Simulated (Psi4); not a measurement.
**PBE/aug-cc-pVDZ run of C2H5N (N-methylmethanimine)**

What is the energy change on altering one bond length of C2H5N (N-methylmethanimine) at PBE/aug-cc-pVDZ? Input form: a Python script.

Program for the calculation: Psi4 1.11.

**The experiment to reproduce.**

NIST CCCBDB quotes, for the gas: dipole moment 1.53 D.

The runs below are set against these values where they give the same quantity.

**1. Starting point**

C2H5N has 8 atoms, charge 0, and is taken as a singlet. SMILES: `C=NC`. The shape is that of a PBE0-D4/def2-TZVP optimisation.

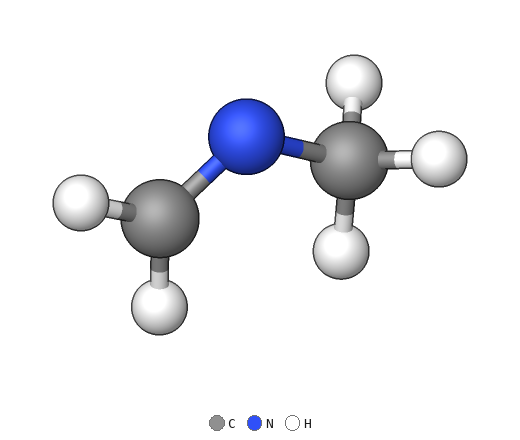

Viewed from a chosen angle; carbon grey, nitrogen blue, hydrogen white.

**2. Energy and gradient at PBE/aug-cc-pVDZ**

The input, job.py:

```python
import psi4

psi4.set_memory(1600000000)
psi4.set_num_threads(1)
psi4.set_output_file('psi4.out', False)

m = psi4.geometry("""
0 1
C
N 1 1.256878
C 2 1.438892 1 117.94198
H 1 1.099958 2 123.24716 3 0.06318
H 1 1.089614 4 117.32523 2 179.99217
H 3 1.099929 2 113.73349 1 -0.41525
H 3 1.093351 6 109.05786 2 -121.89794
H 3 1.093296 7 106.66623 6 117.66483
symmetry c1
no_reorient
no_com
""")

psi4.set_options({
    'puream': True,
    'e_convergence': 1e-09,
    'd_convergence': 1e-08,
    'scf_type': 'pk',
    'dft_radial_points': 99,
    'dft_spherical_points': 590,
})

E, wfn = psi4.gradient('pbe/aug-cc-pVDZ', molecule=m, return_wfn=True)
psi4.oeprop(wfn, 'MULLIKEN_CHARGES', 'LOWDIN_CHARGES', 'QUADRUPOLE', title='PBE')
print('gradient / Eh bohr^-1')
print(E.np.round(6))
print(f'energy = {wfn.energy():.10f} Eh')
for k, v in sorted(psi4.core.scalar_variables().items()):
    print(f'{k:45s} {v:18.10f}')
```

The run is started by

```bash
$ python job.py
```

psi4.out:

```text
[...]
  Running in c1 symmetry.
[...]
  Nuclear repulsion =   72.513264818548194
[...]
  Multiplicity = 1
[...]
  Nalpha       = 12
  Nbeta        = 12
[...]
    Number of basis functions: 114
[...]
   @RKS iter   1:  -133.32911257923385   -1.30532e-01   7.87817e-03 DIIS/ADIIS
[...]
   @RKS iter  12:  -133.77741683554655   -3.43903e-12   2.80123e-09 DIIS
[...]
    Orbital Energies [Eh]
    ---------------------
    Doubly Occupied:
       1A    -14.005447     2A     -9.931697     3A     -9.916185
       4A     -0.851558     5A     -0.650056     6A     -0.526242
       7A     -0.432422     8A     -0.415025     9A     -0.393250
      10A     -0.335731    11A     -0.277069    12A     -0.216808
[...]
  @RKS Final Energy:  -133.77741683554655
   => Energetics <=
    Nuclear Repulsion Energy =             72.5132648185481941
    One-Electron Energy =                -322.8039339174171118
    Two-Electron Energy =                 135.9136877044896892
    DFT Exchange-Correlation Energy =     -19.4004354411672928
    Empirical Dispersion Energy =           0.0000000000000000
    VV10 Nonlocal Energy =                  0.0000000000000000
    Total Energy =                       -133.7774168355465463
[...]
  -Total Gradient:
     Atom            X                  Y                   Z
    ------   -----------------  -----------------  -----------------
       1        0.000027455503    -0.001337260747     0.019057719610
       2       -0.000070053277    -0.007301915614    -0.024372362067
       3        0.000038356000    -0.000036574338     0.000080692555
       4        0.000013538622     0.008397560758     0.005853499832
       5        0.000007389213    -0.008175987994     0.004867070072
       6        0.000038874475     0.007626014995     0.005844702193
       7       -0.007032069003     0.000439066955    -0.005632676422
       8        0.006976491533     0.000386841641    -0.005696910735
[...]
 Multipole Moments:
 ------------------------------------------------------------------------------------
     Multipole            Electronic (a.u.)      Nuclear  (a.u.)        Total (a.u.)
 ------------------------------------------------------------------------------------
 L = 1.  Multiply by 2.5417464519 to convert [e a0] to [Debye]
 Dipole X            :         -0.0006339            0.0013024            0.0006685
 Dipole Y            :          1.8148206           -2.2840585           -0.4692379
 Dipole Z            :         -0.2187334           -0.0760120           -0.2947454
 Magnitude           :                                                    0.5541295
 L = 2.  Multiply by 1.3450342976 to convert [e a0^2] to [Debye ang]
 Quadrupole XX       :        -20.3633272            5.4929543          -14.8703729
 Quadrupole XY       :         -0.0084100            0.0069923           -0.0014177
[...]
```

On the terminal:

```text
gradient / Eh bohr^-1
[[ 2.7000e-05 -1.3370e-03  1.9058e-02]
 [-7.0000e-05 -7.3020e-03 -2.4372e-02]
 [ 3.8000e-05 -3.7000e-05  8.1000e-05]
 [ 1.4000e-05  8.3980e-03  5.8530e-03]
 [ 7.0000e-06 -8.1760e-03  4.8670e-03]
 [ 3.9000e-05  7.6260e-03  5.8450e-03]
 [-7.0320e-03  4.3900e-04 -5.6330e-03]
 [ 6.9760e-03  3.8700e-04 -5.6970e-03]]
energy = -133.7774168355 Eh
CURRENT ENERGY                                   -133.7774168355
CURRENT REFERENCE ENERGY                         -133.7774168355
DD SOLVATION ENERGY                                 0.0000000000
DFT FUNCTIONAL TOTAL ENERGY                      -133.7774168355
DFT TOTAL ENERGY                                 -133.7774168355
DFT VV10 ENERGY                                     0.0000000000
DFT XC ENERGY                                     -19.4004354412
GRID ELECTRONS ALPHA                               12.0000002985
GRID ELECTRONS BETA                                12.0000002985
GRID ELECTRONS TOTAL                               24.0000005970
NUCLEAR REPULSION ENERGY                           72.5132648185
ONE-ELECTRON ENERGY                              -322.8039339174
PCM POLARIZATION ENERGY                             0.0000000000
PE ENERGY                                           0.0000000000
SCF ITERATION ENERGY                             -133.7774168355
SCF ITERATIONS                                     12.0000000000
SCF TOTAL ENERGY                                 -133.7774168355
TWO-ELECTRON ENERGY                               135.9136877045
XC GRID RADIAL POINTS                              99.0000000000
XC GRID SPHERICAL POINTS                          590.0000000000
XC GRID TOTAL POINTS                           447204.0000000000
```

It took 41 s on 1 thread of AMD EPYC 7B13 (Zen 3), shared host; peak memory 0.7 GiB.

**3. The distorted shape: the energy at PBE/aug-cc-pVDZ**

The input, calc.py:

```python
import psi4

psi4.set_memory(1600000000)
psi4.set_num_threads(1)
psi4.core.set_output_file('run.log', False)

m = psi4.geometry("""
0 1
C     -0.579027     0.787071    -0.881637
N      0.577273     0.351871    -0.650737
C      0.754973    -0.525529     0.475763
H     -1.585200     0.492200    -0.173900
H     -0.741327     1.452271    -1.729237
H     -0.171627    -0.720729     1.035363
H      1.167473    -1.475629     0.125663
H      1.496373    -0.092129     1.152363
symmetry c1
""")

psi4.set_options({
    'basis': 'aug-cc-pVDZ',
    'puream': True,
    'e_convergence': 1e-09,
    'd_convergence': 1e-08,
    'scf_type': 'pk',
    'dft_radial_points': 99,
    'dft_spherical_points': 590,
})

e_tot = psi4.energy("pbe")
print(f'total energy {e_tot:.8f} hartree = {e_tot * 27.211386:.5f} eV')
```

The run is started by

```bash
$ python calc.py
```

run.log:

```text
[...]
  Running in c1 symmetry.
[...]
  Nuclear repulsion =   71.958024517231337
[...]
  Multiplicity = 1
[...]
  Nalpha       = 12
  Nbeta        = 12
[...]
    Number of basis functions: 114
[...]
   @RKS iter   1:  -133.30171585117955   -1.32737e-01   8.02206e-03 ADIIS/DIIS
[...]
   @RKS iter  12:  -133.76891590388422   -4.14957e-12   3.64522e-09 DIIS
[...]
    Orbital Energies [Eh]
    ---------------------
    Doubly Occupied:
       1A    -14.009893     2A     -9.945958     3A     -9.917985
       4A     -0.853346     5A     -0.650563     6A     -0.516510
       7A     -0.422067     8A     -0.413094     9A     -0.394782
      10A     -0.331707    11A     -0.278685    12A     -0.221338
[...]
  @RKS Final Energy:  -133.76891590388422
   => Energetics <=
    Nuclear Repulsion Energy =             71.9580245172313369
    One-Electron Energy =                -321.7036588330612403
    Two-Electron Energy =                 135.3251507998692773
    DFT Exchange-Correlation Energy =     -19.3484323879235944
    Empirical Dispersion Energy =           0.0000000000000000
    VV10 Nonlocal Energy =                  0.0000000000000000
    Total Energy =                       -133.7689159038842206
[...]
 Multipole Moments:
 ------------------------------------------------------------------------------------
     Multipole            Electronic (a.u.)      Nuclear  (a.u.)        Total (a.u.)
 ------------------------------------------------------------------------------------
 L = 1.  Multiply by 2.5417464519 to convert [e a0] to [Debye]
 Dipole X            :          0.6284768           -0.9740737           -0.3455969
 Dipole Y            :          1.0329112           -1.1636218           -0.1307107
 Dipole Z            :         -1.5825451            1.8632911            0.2807459
 Magnitude           :                                                    0.4640482
[...]
```

On the terminal:

```text
total energy -133.76891590 hartree = -3640.03761 eV
```

It took 30 s on 1 thread of AMD EPYC 7B13 (Zen 3), shared host; peak memory 0.69 GiB.

**4. What came out**

Level: PBE/aug-cc-pVDZ.

```
                                                         quantity          value
                                        first shape: total energy  -133.77742 Eh
                                       first shape: dipole moment         1.41 D
                                         first shape: HOMO energy       -5.90 eV
                                         first shape: LUMO energy       -1.51 eV
                                       first shape: HOMO–LUMO gap        4.39 eV
                            first shape: largest force on an atom     1.308 eV/Å
                                    distorted shape: total energy  -133.76892 Eh
                                   distorted shape: dipole moment         1.18 D
                                     distorted shape: HOMO energy       -6.02 eV
                                     distorted shape: LUMO energy       -1.53 eV
                                   distorted shape: HOMO–LUMO gap        4.49 eV
energy change with the C1–H4 bond stretched from 1.100 to 1.265 Å       0.231 eV
```

What this shows: With the C1–H4 bond stretched from 1.100 to 1.265 Å the energy rises by 0.23 eV (5.3 kcal/mol). The first shape isn't relaxed at this level, so the change isn't measured from a minimum. The largest force (first shape) is 1.31 eV/Å: the shape isn't a stationary point for this species at this level. Experiment gives 1.53 D for the dipole moment (NIST CCCBDB), so the computed value is 0.12 D (8 %) too low.
